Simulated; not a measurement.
# ScMe3 (C₃H₉Sc): single points with varied inputs

How do the results and run time of ScMe3 (C₃H₉Sc) respond when the settings are drawn wide?

Computed with an electronic-structure code, Gaussian basis. Level: the settings change from run to run.

## Step 1: The relaxed structure

An earlier PBE0-D4/def2-SVP relaxation fixed the geometry.

13 atoms, charge 0, spin multiplicity 1.

Atoms are counted from 1 here; the program's logs count them from 0.

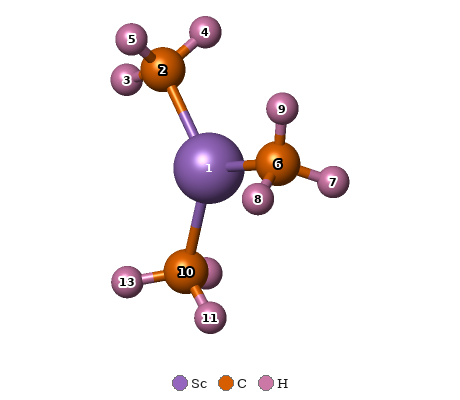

The structure; scandium purple, carbon orange, hydrogen pink; atoms are numbered from 1 in the order of the file.

## Step 2: rPW86-PBE/def2-mTZVPP

Set apart from the defaults: charge +1, multiplicity 2, restricted open-shell orbitals, D4 dispersion.

in.yaml

```yaml
crystal:
  periodic: [false, false, false]
  atoms:
    - {symbol: Sc, position_ang: [-0.000691, 0.001986, -0.001066]}
    - {symbol: C, position_ang: [2.179664, -0.013637, -0.014123]}
    - {symbol: H, position_ang: [2.602274, -1.034556, -0.068508]}
    - {symbol: H, position_ang: [2.596031, 0.459660, 0.896495]}
    - {symbol: H, position_ang: [2.593556, 0.556319, -0.868313]}
    - {symbol: C, position_ang: [-1.081107, 1.896199, -0.006559]}
    - {symbol: H, position_ang: [-1.680597, 2.024647, 0.915842]}
    - {symbol: H, position_ang: [-1.799850, 1.960086, -0.846333]}
    - {symbol: H, position_ang: [-0.413554, 2.775037, -0.081562]}
    - {symbol: C, position_ang: [-1.099176, -1.881309, 0.014289]}
    - {symbol: H, position_ang: [-2.196086, -1.744521, -0.024876]}
    - {symbol: H, position_ang: [-0.879599, -2.471999, 0.925083]}
    - {symbol: H, position_ang: [-0.820864, -2.527921, -0.840378]}
basis:
  gaussian: {orbitals: def2-mTZVPP}
total_charge: 1
magnetization: {spin_polarized: false, initial_magnetization: 1}
hamiltonian: {xc: {name: rPW86-PBE}, dispersion: d4}
scf: {omitted_lower_state_checks: [starts]}
```

On the command line:

```console
$ dft run in.yaml --threads 4 --pin off --events-out ev --progress --plain --max-ram 3916MiB
```

Log:

```text
Functional definition: rPW86-PBE
  name "rPW86-PBE"
  cite "Murray, Lee & Langreth, J. Chem. Theory Comput. 5, 2754 (2009) doi:10.1021/ct900365q"
  cite "Perdew, Burke & Ernzerhof, Phys. Rev. Lett. 77, 3865 (1996) doi:10.1103/PhysRevLett.77.3865"
  parent pbe
  exchange = rpw86_x
  correlation = pbe_c
these checks for a lower state are left out or cut short: starts
1496 factors; their error is unknown
mean field evaluation 1: about -23939.7401 eV, gradient 1.2e2 eV
mean field evaluation 2: about -23483.5096 eV, gradient 4.5e2 eV
mean field evaluation 4: about -23958.8731 eV, gradient 6.7e1 eV
mean field evaluation 8: about -23970.3902 eV, gradient 1.7e1 eV
mean field evaluation 16: about -23939.7429 eV, gradient 1.2e2 eV
mean field -23971.71296680 eV, -880.9442029193 hartree, gradient 2.5e-5 eV, S^2 0.750000; 0 other end points of the search recorded, 0 dependent functions left out
reference -23971.71308092 eV, -880.9442071132 hartree; 24, 23 occupied and 111, 112 virtual orbitals, 1496 factors
Total energy: -23971.89966640 eV, -880.9510640029 hartree
Checks for a lower state left out: starts
```

Run time: 17 s. Hardware: 4 threads of Intel Xeon at 2.50GHz, shared host.

## Step 3: PBE/def2-SVPD

Set apart from the defaults: D3(BJ) with three-body dispersion.

Changes to in.yaml since step 2:

```diff
@@ -17,6 +17,5 @@
 basis:
-  gaussian: {orbitals: def2-mTZVPP}
-total_charge: 1
-magnetization: {spin_polarized: false, initial_magnetization: 1}
-hamiltonian: {xc: {name: rPW86-PBE}, dispersion: d4}
+  gaussian: {orbitals: def2-SVPD}
+hamiltonian: {xc: {name: PBE}, dispersion: d3bjatm}
 scf: {omitted_lower_state_checks: [starts]}
+output: {forces: true}
```

Launched as before.

Log (excerpt; [...] marks lines left out):

```text
Functional definition: PBE
  name "PBE"
  cite "Perdew, Burke & Ernzerhof, Phys. Rev. Lett. 77, 3865 (1996) doi:10.1103/PhysRevLett.77.3865"
  parent pbe
[...]
1472 factors; their error is unknown
[...]
mean field -23941.34669610 eV, -879.8282630541 hartree, gradient 2.2e-5 eV, S^2 0.000000; 0 other end points of the search recorded, 0 dependent functions left out
[...]
reference -23941.34676371 eV, -879.8282655388 hartree; 24, 24 occupied and 142, 142 virtual orbitals, 1472 factors
Total energy: -23941.56311259 eV, -879.8362162133 hartree
Atom 0 at    -0.000691     0.001986    -0.001066 Å, force     0.000276    -0.001238     0.012588 eV/Å
Atom 1 at     2.179664    -0.013637    -0.014123 Å, force    -0.180288    -0.043098    -0.007864 eV/Å
Atom 2 at     2.602274    -1.034556    -0.068508 Å, force     0.086836    -0.188107    -0.009293 eV/Å
Atom 3 at     2.596031     0.459660     0.896495 Å, force     0.081635     0.103317     0.173464 eV/Å
Atom 4 at     2.593556     0.556319    -0.868313 Å, force     0.083760     0.122035    -0.160916 eV/Å
Atom 5 at    -1.081107     1.896199    -0.006559 Å, force     0.128927    -0.135114    -0.010089 eV/Å
Atom 6 at    -1.680597     2.024647     0.915842 Å, force    -0.126363     0.019558     0.175762 eV/Å
Atom 7 at    -1.799850     1.960086    -0.846333 Å, force    -0.150480     0.009513    -0.157214 eV/Å
Atom 8 at    -0.413554     2.775037    -0.081562 Å, force     0.119971     0.171397    -0.013059 eV/Å
Atom 9 at    -1.099176    -1.881309     0.014289 Å, force     0.051283     0.177579    -0.009071 eV/Å
Atom 10 at    -2.196086    -1.744521    -0.024876 Å, force    -0.209586     0.018049    -0.006713 eV/Å
Atom 11 at    -0.879599    -2.471999     0.925083 Å, force     0.051968    -0.120652     0.172644 eV/Å
Atom 12 at    -0.820864    -2.527921    -0.840378 Å, force     0.062061    -0.133239    -0.160239 eV/Å
Dipole moment:    -0.000025     0.000203     0.004498 e Å
Checks for a lower state left out: starts
```

It took 6.5 s on 4 threads of Intel Xeon at 2.50GHz, shared host.

Largest force 0.219 eV/Å, dipole 0.02 D.

## Step 4: r2SCAN0/def2-mTZVP

Options: high accuracy.

Changes to in.yaml since step 3:

```diff
@@ -17,4 +17,5 @@
 basis:
-  gaussian: {orbitals: def2-SVPD}
-hamiltonian: {xc: {name: PBE}, dispersion: d3bjatm}
+  gaussian: {orbitals: def2-mTZVP}
+hamiltonian: {xc: {name: r2SCAN0}}
+accuracy: high
 scf: {omitted_lower_state_checks: [starts]}
```

Same command.

Log (excerpt; [...] marks lines left out):

```text
Functional definition: r2SCAN0
  name "r2SCAN0"
  cite "Bursch, Neugebauer, Ehlert & Grimme, J. Chem. Phys. 156, 134105 (2022) doi:10.1063/5.0086040"
  cite "Furness, Kaplan, Ning, Perdew & Sun, J. Phys. Chem. Lett. 11, 8208 (2020) doi:10.1021/acs.jpclett.0c02405"
  cite "Furness, Kaplan, Ning, Perdew & Sun, J. Phys. Chem. Lett. 11, 9248 (2020) doi:10.1021/acs.jpclett.0c03077"
  parent r2scan
[...]
2679 factors; integrals over basis functions are off by at most 8.2e-9 eV
[...]
mean field -23953.97997060 eV, -880.2925273289 hartree, gradient 4.3e-8 eV, S^2 0.000000; 0 other end points of the search recorded, 0 dependent functions left out
[...]
reference -23953.97997151 eV, -880.2925273622 hartree; 24, 24 occupied and 93, 93 virtual orbitals, 2679 factors
Total energy: -23953.97997151 eV, -880.2925273622 hartree
[...]
Atom 4 at     2.593556     0.556319    -0.868313 Å, force    -0.069528    -0.216967     0.321544 eV/Å
Atom 5 at    -1.081107     1.896199    -0.006559 Å, force    -0.161682     0.286863    -0.000316 eV/Å
Atom 6 at    -1.680597     2.024647     0.915842 Å, force     0.181110     0.027898    -0.345625 eV/Å
Atom 7 at    -1.799850     1.960086    -0.846333 Å, force     0.229735     0.051758     0.316698 eV/Å
Atom 8 at    -0.413554     2.775037    -0.081562 Å, force    -0.304642    -0.275237     0.028639 eV/Å
Atom 9 at    -1.099176    -1.881309     0.014289 Å, force    -0.166899    -0.285840     0.002722 eV/Å
Atom 10 at    -2.196086    -1.744521    -0.024876 Å, force     0.391211    -0.125106     0.015431 eV/Å
Atom 11 at    -0.879599    -2.471999     0.925083 Å, force    -0.126800     0.145814    -0.340893 eV/Å
Atom 12 at    -0.820864    -2.527921    -0.840378 Å, force    -0.150106     0.169565     0.322934 eV/Å
Dipole moment:    -0.000065     0.000443     0.005620 e Å
Checks for a lower state left out: starts
```

Run time: 28 s. Hardware: 4 threads of Intel Xeon at 2.50GHz, shared host; peak memory 0.64 GiB.

Largest force 0.413 eV/Å, dipole 0.03 D.

## Step 5: wB97X/def2-SVP

Changes to in.yaml since step 4:

```diff
@@ -17,5 +17,4 @@
 basis:
-  gaussian: {orbitals: def2-mTZVP}
-hamiltonian: {xc: {name: r2SCAN0}}
-accuracy: high
+  gaussian: {orbitals: def2-SVP}
+hamiltonian: {xc: {name: wB97X}}
 scf: {omitted_lower_state_checks: [starts]}
```

Launched as before.

Log (excerpt; [...] marks lines left out):

```text
Functional definition: wB97X
  name "wB97X"
  cite "Chai & Head-Gordon, J. Chem. Phys. 128, 084106 (2008) doi:10.1063/1.2834918"
  cite "Becke, J. Chem. Phys. 107, 8554 (1997) doi:10.1063/1.475007"
[...]
  # The coefficients of nought are those of the uniform gas.
[...]
      + exact_x_lr(omega)
[...]
      + integral(e_c_pw_opposite_spin*poly(b97_u_opposite, 1, cos1, cos2, cos3, cos4))
[...]
1260 factors; integrals over basis functions are off by at most 1.2e-3 eV
341 factors; integrals over basis functions are off by at most 8.3e-6 eV
[...]
mean field -23951.08450841 eV, -880.1861210558 hartree, gradient 5.0e-5 eV, S^2 0.000000; 0 other end points of the search recorded, 0 dependent functions left out
[...]
reference -23951.08445557 eV, -880.1861191141 hartree; 24, 24 occupied and 94, 94 virtual orbitals, 1260 factors
Total energy: -23951.08445557 eV, -880.1861191141 hartree
[...]
Atom 4 at     2.593556     0.556319    -0.868313 Å, force     0.005462    -0.007913     0.006066 eV/Å
Atom 5 at    -1.081107     1.896199    -0.006559 Å, force    -0.019817     0.034628     0.002441 eV/Å
Atom 6 at    -1.680597     2.024647     0.915842 Å, force     0.002334     0.008696    -0.008768 eV/Å
Atom 7 at    -1.799850     1.960086    -0.846333 Å, force     0.004869     0.008894     0.006274 eV/Å
Atom 8 at    -0.413554     2.775037    -0.081562 Å, force    -0.015428    -0.001360    -0.000048 eV/Å
Atom 9 at    -1.099176    -1.881309     0.014289 Å, force    -0.019684    -0.036309     0.002268 eV/Å
Atom 10 at    -2.196086    -1.744521    -0.024876 Å, force     0.008083    -0.012305    -0.000161 eV/Å
Atom 11 at    -0.879599    -2.471999     0.925083 Å, force    -0.009477    -0.002179    -0.008582 eV/Å
Atom 12 at    -0.820864    -2.527921    -0.840378 Å, force    -0.010229    -0.000353     0.006906 eV/Å
Dipole moment:    -0.000034     0.000274     0.005369 e Å
Checks for a lower state left out: starts
```

It took 14 s on 4 threads of Intel Xeon at 2.50GHz, shared host.

Largest force 0.041 eV/Å, dipole 0.03 D.

## Step 6: The runs in one table

| level | charge | multiplicity | geometry | functions | energy (eV) | time |
| --- | --- | --- | --- | --- | --- | --- |
| rPW86-PBE/def2-mTZVPP | 1 | 2 | relaxed | 135 | -23971.900 | 17 s |
| PBE/def2-SVPD | 0 | 1 | relaxed | 166 | -23941.563 | 6.5 s |
| r2SCAN0/def2-mTZVP | 0 | 1 | relaxed | 117 | -23953.980 | 28 s |
| wB97X/def2-SVP | 0 | 1 | relaxed | 118 | -23951.084 | 14 s |

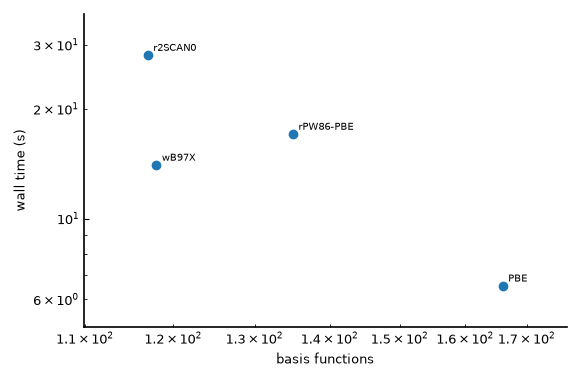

Wall time against the number of basis functions (shared host).

## Step 7: What came out

| quantity | value |
| --- | --- |
| runs | 4 |
| quickest | PBE/def2-SVPD, 6.5 s |
| slowest | r2SCAN0/def2-mTZVP, 28 s |
| spread of total energies, same state and geometry | 12.4 eV |
| dipole, same state and geometry | 0.02 to 0.03 D |

r2SCAN0/def2-mTZVP took 4 times as long as PBE/def2-SVPD. The jobs differ in tasks and options as well as level. The totals spread over 12 eV; they can't be compared across methods or bases. At the PBE0-D4/def2-SVP geometry and in the same state, runs without warnings or point charges leave forces up to 0.41 eV/Å (r2SCAN0/def2-mTZVP).
